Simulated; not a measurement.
# Migration path: V_Al in Al₃GaN₄

An Al vacancy in Al₃GaN₄ (Pm), in a supercell of 96 atoms. A path for an Al atom between two relaxed sites was found by the nudged elastic band method with five images, the highest of which climbs to the saddle (PBEsol). Points are images; the line only guides the eye.

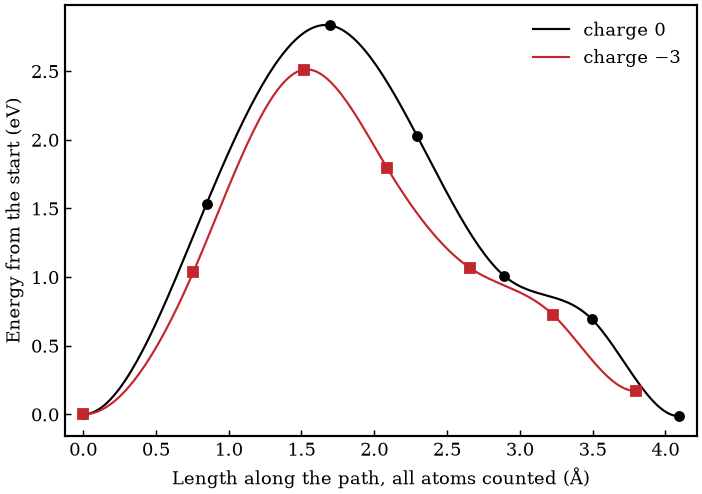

The hop is easiest in charge state −3 and hardest in 0. The barrier in charge state 0 is 2.83 eV, the same both ways to within 0.01 eV. At the highest image the moving Al atom is 1.77 Å from its nearest neighbour, an N atom, against 1.87 Å at the start. The barrier in charge state −3 is 2.51 eV forwards and 2.34 eV back; the end lies 0.17 eV above the start. With an assumed attempt frequency of 10¹³ per second, that means practically no hops at 400 K in charge state 0. No image-charge correction is applied; it largely cancels along a path at fixed charge. Whether Al₃GaN₄ takes this structure at room conditions isn't tested here.

Unless a measurement is named, the values are calculated.

Run times and hardware (nudged elastic band, Al35Ga12N48, 95 atoms, k-mesh 1×1×1, cutoff 420 eV), all on 1 × NVIDIA GB200 (shared by up to 2 runs) with 32 threads of Arm Neoverse V2, shared host:

| level | charge | wall time |
| --- | --- | --- |
| PBEsol | -3 | 23 s |
| PBEsol, spin-polarised | 0 | 2 min |
